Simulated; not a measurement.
**B2HF+ (doublet): correlated methods under varied settings**

Aim: run B2HF+ (doublet) at one geometry under a spread of methods and options, and see what each costs and gives.

Computed with an electronic-structure code, Gaussian basis. Level: the settings change from run to run.

19 further runs of the same task are left out: 8 that didn't finish, 11 set aside as unsound or not needed.

## 1. The geometry

The geometry is a PBE0/def2-TZVP stationary point (not a proven minimum) of the parent state, kept for this charge and spin.

4 atoms, charge 1, spin multiplicity 2.

Atoms are counted from 1 here; the program's logs count them from 0.

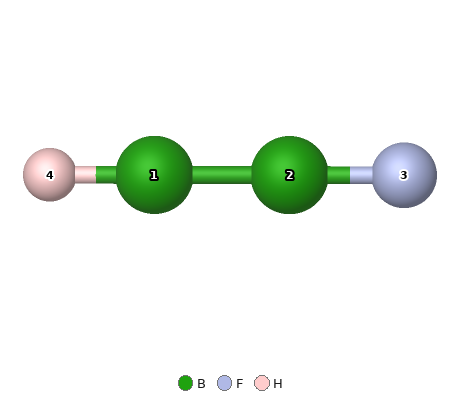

The structure; boron green, fluorine light blue, hydrogen pink; atoms are numbered from 1 in the order of the file.

## 2. BCCD(T) on ROHF/cc-pVDZ

in.yaml

```yaml
crystal:
  periodic: [false, false, false]
  atoms:
    - {symbol: B, position_ang: [0.000000, 0.000000, 0.785790]}
    - {symbol: B, position_ang: [0.000000, 0.000000, -0.729869]}
    - {symbol: F, position_ang: [0.000000, 0.000000, -2.014787]}
    - {symbol: H, position_ang: [0.000000, 0.000000, 1.958867]}
basis:
  gaussian: {orbitals: cc-pVDZ}
total_charge: 1
magnetization: {spin_polarized: false, initial_magnetization: 1}
correlation: {method: bccd_t, electrons: outside_noble_gas}
scf: {lower_state_search: off}
output: {forces: true}
```

Run with:

```console
$ dft run in.yaml --threads 1 --pin off --events-out ev --progress --plain --max-ram 2393MiB
```

What it wrote (excerpt; [...] marks lines left out):

```text
Functional definition: HF
  name "HF"
  cite "Fock, Z. Phys. 61, 126 (1930) doi:10.1007/BF01340294"
  parent pbe
[...]
435 factors; integrals over basis functions are off by at most 1.3e-3 eV
[...]
mean field -4055.55349831 eV, -149.0388421101 hartree, gradient 3.4e-6 eV, S^2 0.750000; 0 other end points of the search recorded, 0 dependent functions left out
3 core orbitals not correlated: weight in the atoms' cores, before any rotation towards them, 1.000 or more for the frozen orbitals, at most 0.000 for the correlated occupied ones
reference -4055.55349831 eV, -149.0388421101 hartree; 7, 6 occupied and 37, 38 virtual orbitals, 435 factors
second order -8.08460284 eV of doubles, -0.03745946 eV of singles
cycle   1  -8.33896627 eV  change   -2.2e-1 eV  update   9.2e-2
[...]
cycle  12  -8.68705869 eV  change   -3.6e-6 eV  update   2.5e-6
perturbative correction -0.25045030 eV, -0.0092038788 hartree
[...]
Total energy: -4064.49100730 eV, -149.3672895074 hartree
Atom 0 at     0.000000     0.000000     0.785790 Å, force    -0.000000     0.000000     3.176711 eV/Å
Atom 1 at     0.000000     0.000000    -0.729869 Å, force    -0.000000     0.000000    -5.124782 eV/Å
Atom 2 at     0.000000     0.000000    -2.014787 Å, force    -0.000000    -0.000000     1.641212 eV/Å
Atom 3 at     0.000000     0.000000     1.958867 Å, force    -0.000000    -0.000000     0.306860 eV/Å
Dipole moment:     0.000000    -0.000000     0.780359 e Å
Checks for a lower state left out: starts, cluster_reference, orbital_swaps, neighbouring_geometries, increment
```

Run time: 16 s. Hardware: 1 thread of Intel Xeon at 2.50GHz, shared host.

From the report: correlation -8.9375 eV; largest double amplitude 0.06.

## 3. CCSD on UHF/cc-pVDZ

in.yaml: that of step 2 with these lines changed.

```diff
@@ -10,5 +10,4 @@
 total_charge: 1
-magnetization: {spin_polarized: false, initial_magnetization: 1}
-correlation: {method: bccd_t, electrons: outside_noble_gas}
-scf: {lower_state_search: off}
-output: {forces: true}
+magnetization: {spin_polarized: true, initial_magnetization: 1}
+correlation: {method: ccsd, electrons: all}
+accuracy: high
```

The command is unchanged.

What it wrote (excerpt; [...] marks lines left out):

```text
Functional definition: HF
  name "HF"
  cite "Fock, Z. Phys. 61, 126 (1930) doi:10.1007/BF01340294"
  parent pbe
[...]
899 factors; integrals over basis functions are off by at most 3.4e-9 eV
[...]
mean field -4055.61319346 eV, -149.0410358662 hartree, gradient 2.5e-8 eV, S^2 0.755657; 2 other end points of the search recorded, 0 dependent functions left out
reference -4055.61319346 eV, -149.0410358662 hartree; 10, 9 occupied and 37, 38 virtual orbitals, 899 factors
second order -8.21358410 eV of doubles, -0.00000000 eV of singles
cycle   1  -8.43288144 eV  change   -2.2e-1 eV  update   9.2e-2
[...]
cycle  21  -8.80644835 eV  change   -2.1e-9 eV  update   1.2e-9
Total energy: -4064.41964181 eV, -149.3646668738 hartree
```

Run time: 11 s. Hardware: 1 thread of Intel Xeon at 2.50GHz, shared host.

From the report: ⟨S²⟩ of the determinant 0.756 (pure doublet: 0.75); correlation -8.8064 eV; T1 0.016; largest double amplitude 0.05.

## 4. CCSD/6-31G*

in.yaml: that of step 3 with these lines changed.

```diff
@@ -8,6 +8,7 @@
 basis:
-  gaussian: {orbitals: cc-pVDZ}
+  gaussian: {orbitals: "6-31G*"}
 total_charge: 1
-magnetization: {spin_polarized: true, initial_magnetization: 1}
-correlation: {method: ccsd, electrons: all}
-accuracy: high
+magnetization: {spin_polarized: false, initial_magnetization: 1}
+hamiltonian: {xc: {name: PBE0}}
+correlation: {method: ccsd, electrons: outside_noble_gas}
+scf: {lower_state_search: off}
```

Same command.

What it wrote (excerpt; [...] marks lines left out):

```text
Functional definition: PBE0
  name "PBE0"
  cite "Adamo & Barone, J. Chem. Phys. 110, 6158 (1999) doi:10.1063/1.478522"
  cite "Perdew, Burke & Ernzerhof, Phys. Rev. Lett. 77, 3865 (1996) doi:10.1103/PhysRevLett.77.3865"
  parent pbe
[...]
439 factors; integrals over basis functions are off by at most 9.0e-4 eV
[...]
mean field -4069.98064446 eV, -149.5690299520 hartree, gradient 1.7e-6 eV, S^2 0.750000; 0 other end points of the search recorded, 0 dependent functions left out
3 core orbitals not correlated: weight in the atoms' cores, before any rotation towards them, 1.000 or more for the frozen orbitals, at most 0.000 for the correlated occupied ones
reference -4055.10601933 eV, -149.0223975609 hartree; 7, 6 occupied and 37, 38 virtual orbitals, 439 factors
second order -8.02123427 eV of doubles, -0.30699092 eV of singles
cycle   1  -8.01598015 eV  change    3.0e-1 eV  update   1.1e-1
[...]
cycle  10  -8.43013428 eV  change   -6.6e-6 eV  update   7.8e-6
Total energy: -4063.53615361 eV, -149.3321992815 hartree
Checks for a lower state left out: stability, starts, cluster_reference, orbital_swaps, neighbouring_geometries, increment
```

Wall time 3.8 s (1 thread of Intel Xeon at 2.50GHz, shared host).

From the report: correlation -8.4301 eV; T1 0.012; largest double amplitude 0.06. The orbitals are Kohn-Sham ones, so correlation energy and T1 don't compare with those on Hartree-Fock orbitals.

## 5. NEVPT4(SD)(3,6)/6-31G

in.yaml: that of step 4 with these lines changed.

```diff
@@ -8,7 +8,6 @@
 basis:
-  gaussian: {orbitals: "6-31G*"}
+  gaussian: {orbitals: 6-31G}
 total_charge: 1
 magnetization: {spin_polarized: false, initial_magnetization: 1}
-hamiltonian: {xc: {name: PBE0}}
-correlation: {method: ccsd, electrons: outside_noble_gas}
-scf: {lower_state_search: off}
+correlation: {method: fic_nevpt4_sd, electrons: outside_noble_gas, active_space: {window: {electrons: 3, orbitals: 6}}}
+scf: {lower_state_search: light}
```

Launched as before.

What it wrote (excerpt; [...] marks lines left out):

```text
Functional definition: HF
  name "HF"
  cite "Fock, Z. Phys. 61, 126 (1930) doi:10.1007/BF01340294"
  parent pbe
[...]
359 factors; integrals over basis functions are off by at most 2.1e-4 eV
[...]
mean field -4053.89735266 eV, -148.9779798800 hartree, gradient 1.0e-6 eV, S^2 0.750000; 2 other end points of the search recorded, 0 dependent functions left out
reference -4053.89735266 eV, -148.9779798800 hartree; 10, 9 occupied and 19, 20 virtual orbitals, 359 factors
state -4054.56894132 eV, -149.0026603080 hartree
state -4054.56894132 eV, -149.0026603080 hartree; corrected -4059.66458279 eV, -149.1899216781 hartree
state -4054.44807400 eV, -148.9982185160 hartree
state -4054.44807400 eV, -148.9982185160 hartree; corrected -4059.67453465 eV, -149.1902874021 hartree
state -4054.44807400 eV, -148.9982185160 hartree; corrected -4059.67453465 eV, -149.1902874021 hartree
WARN: the results are in doubt because another end's mean lies 0.121 eV lower, and its corrected mean 0.010 eV higher
Total energy: -4059.67453465 eV, -149.1902874021 hartree
In doubt: another end's mean lies 0.121 eV lower, and its corrected mean 0.010 eV higher
```

Run time: 11 s. Hardware: 1 thread of Intel Xeon at 2.50GHz, shared host.

From the report: 45 determinants; active occupations 1.98, 1.00, 0.01, 0.00, 0.00, 0.00. Mind the lines of doubt at the end of the log.

## 6. CISD/cc-pVDZ

in.yaml

```yaml
crystal:
  periodic: [false, false, false]
  atoms:
    - {symbol: B, position_ang: [0.000000, 0.000000, 0.785790]}
    - {symbol: B, position_ang: [0.000000, 0.000000, -0.729869]}
    - {symbol: F, position_ang: [0.000000, 0.000000, -2.014787]}
    - {symbol: H, position_ang: [0.000000, 0.000000, 1.958867]}
basis:
  gaussian: {orbitals: cc-pVDZ}
total_charge: 1
magnetization: {spin_polarized: false, initial_magnetization: 1}
correlation: {active_space: {ras: {orbitals: [6, 1, 37], electrons: 13, max_holes: 2, max_particles: 2}, fixed_orbitals: true}}
scf: {lower_state_search: off}
```

Same command.

What it wrote:

```text
Functional definition: HF
  name "HF"
  cite "Fock, Z. Phys. 61, 126 (1930) doi:10.1007/BF01340294"
  parent pbe
  exchange = exact_x
  correlation = 0
these checks for a lower state are left out or cut short: stability, starts, cluster_reference, orbital_swaps, neighbouring_geometries, increment
435 factors; integrals over basis functions are off by at most 1.3e-3 eV
mean field evaluation 1: about -4050.1187 eV, gradient 5.2e1 eV
mean field evaluation 2: about -4050.2516 eV, gradient 5.2e1 eV
mean field evaluation 4: about -4055.4841 eV, gradient 3.2e0 eV
mean field evaluation 8: about -4055.5534 eV, gradient 1.6e-1 eV
mean field -4055.55349831 eV, -149.0388421101 hartree, gradient 3.4e-6 eV, S^2 0.750000; 0 other end points of the search recorded, 0 dependent functions left out
reference -4055.55349831 eV, -149.0388421101 hartree; 10, 9 occupied and 37, 38 virtual orbitals, 435 factors
state -4063.63074247 eV, -149.3356753578 hartree
Total energy: -4063.63074247 eV, -149.3356753578 hartree
Checks for a lower state left out: stability, starts, cluster_reference, orbital_swaps, neighbouring_geometries, increment
```

Run time: 17 s. Hardware: 1 thread of Intel Xeon at 2.50GHz, shared host.

From the report: 35,247 determinants.

## 7. MP2 on UHF/6-31G*

in.yaml

```yaml
crystal:
  periodic: [false, false, false]
  atoms:
    - {symbol: B, position_ang: [0.000000, 0.000000, 0.785790]}
    - {symbol: B, position_ang: [0.000000, 0.000000, -0.729869]}
    - {symbol: F, position_ang: [0.000000, 0.000000, -2.014787]}
    - {symbol: H, position_ang: [0.000000, 0.000000, 1.958867]}
basis:
  gaussian: {orbitals: "6-31G*"}
total_charge: 1
magnetization: {spin_polarized: true, initial_magnetization: 1}
correlation: {method: mp2, electrons: valence}
scf: {lower_state_search: light}
```

Launched as before.

What it wrote:

```text
Functional definition: HF
  name "HF"
  cite "Fock, Z. Phys. 61, 126 (1930) doi:10.1007/BF01340294"
  parent pbe
  exchange = exact_x
  correlation = 0
439 factors; integrals over basis functions are off by at most 9.0e-4 eV
mean field evaluation 1: about -4050.1653 eV, gradient 3.7e1 eV
mean field evaluation 2: about -4050.2104 eV, gradient 3.7e1 eV
mean field evaluation 4: about -4055.4887 eV, gradient 2.3e0 eV
mean field evaluation 8: about -4055.5385 eV, gradient 2.7e-1 eV
mean field evaluation 16: about -4055.5404 eV, gradient 2.1e-6 eV
mean field evaluation 32: about -4055.5404 eV, gradient 2.1e-6 eV
mean field -4055.54036189 eV, -149.0383593555 hartree, gradient 2.1e-6 eV, S^2 0.754863; 2 other end points of the search recorded, 0 dependent functions left out
3 core orbitals not correlated: weight in the atoms' cores, before any rotation towards them, 1.000 or more for the frozen orbitals, at most 0.000 for the correlated occupied ones
reference -4055.54036189 eV, -149.0383593555 hartree; 7, 6 occupied and 37, 38 virtual orbitals, 439 factors
second order -7.55795188 eV of doubles, -0.00000000 eV of singles
Total energy: -4063.09831377 eV, -149.3161089643 hartree
```

Wall time 2 s (1 thread of Intel Xeon at 2.50GHz, shared host).

From the report: ⟨S²⟩ of the determinant 0.755 (pure doublet: 0.75).

## 8. CCSD(T) on UHF/6-31G*

in.yaml: that of step 7 with these lines changed.

```diff
@@ -11,3 +11,3 @@
 magnetization: {spin_polarized: true, initial_magnetization: 1}
-correlation: {method: mp2, electrons: valence}
-scf: {lower_state_search: light}
+correlation: {method: ccsd_t, electrons: outside_noble_gas}
+output: {forces: true}
```

The command is unchanged.

What it wrote (excerpt; [...] marks lines left out):

```text
Functional definition: HF
  name "HF"
  cite "Fock, Z. Phys. 61, 126 (1930) doi:10.1007/BF01340294"
  parent pbe
[...]
439 factors; integrals over basis functions are off by at most 9.0e-4 eV
[...]
mean field -4055.54036189 eV, -149.0383593555 hartree, gradient 2.1e-6 eV, S^2 0.754863; 2 other end points of the search recorded, 0 dependent functions left out
3 core orbitals not correlated: weight in the atoms' cores, before any rotation towards them, 1.000 or more for the frozen orbitals, at most 0.000 for the correlated occupied ones
reference -4055.54036189 eV, -149.0383593555 hartree; 7, 6 occupied and 37, 38 virtual orbitals, 439 factors
second order -7.55795188 eV of doubles, -0.00000000 eV of singles
cycle   1  -7.72851695 eV  change   -1.7e-1 eV  update   9.5e-2
[...]
cycle  12  -8.09179659 eV  change   -1.3e-6 eV  update   1.1e-6
perturbative correction -0.21002742 eV, -0.0077183655 hartree
[...]
Total energy: -4063.84218590 eV, -149.3434457608 hartree
Atom 0 at     0.000000     0.000000     0.785790 Å, force    -0.000000    -0.000000     2.702146 eV/Å
Atom 1 at     0.000000     0.000000    -0.729869 Å, force     0.000000    -0.000000    -4.821098 eV/Å
Atom 2 at     0.000000     0.000000    -2.014787 Å, force     0.000000    -0.000000     2.036750 eV/Å
Atom 3 at     0.000000     0.000000     1.958867 Å, force    -0.000000     0.000000     0.082201 eV/Å
Dipole moment:     0.000000    -0.000000     0.778568 e Å
```

Wall time 17 s (1 thread of Intel Xeon at 2.50GHz, shared host).

From the report: ⟨S²⟩ of the determinant 0.755 (pure doublet: 0.75); correlation -8.3018 eV; T1 0.020; largest double amplitude 0.05.

## 9. The runs in one table

Where basis and cores are those of an earlier UCCSDT(Q)/cc-pVDZ run (-4064.5264 eV), and the state is the same kind, the miss against it is given. † marks a result that the program doubts.

```csv
level,correlated,functions,energy (eV),from UCCSDT(Q) (meV),time
BCCD(T) on ROHF/cc-pVDZ,outside noble gas,47,-4064.4910,35.4,16 s
CCSD on UHF/cc-pVDZ,all,47,-4064.4196,,11 s
CCSD/6-31G* (on PBE0 orbitals),outside noble gas,47,-4063.5362,,3.8 s
"NEVPT4(SD)(3,6)/6-31G †",outside noble gas,29,-4059.6745,,11 s
CISD/cc-pVDZ,outside noble gas,47,-4063.6307,895.7,17 s
MP2 on UHF/6-31G*,valence,47,-4063.0983,,2 s
CCSD(T) on UHF/6-31G*,outside noble gas,47,-4063.8422,,17 s
```

## 10. Outcome

| quantity | value |
| --- | --- |
| runs | 7 |
| quickest | MP2 on UHF/6-31G*, 2 s |
| slowest | CISD/cc-pVDZ, 17 s |

What this shows: Total energies in different bases, with other cores or another treatment of relativity can't be set against each other. CISD/cc-pVDZ took 9 times as long as MP2 on UHF/6-31G*; the jobs differ in more than the method. Among the correlated runs with a miss given, it spans +35 to +896 meV.
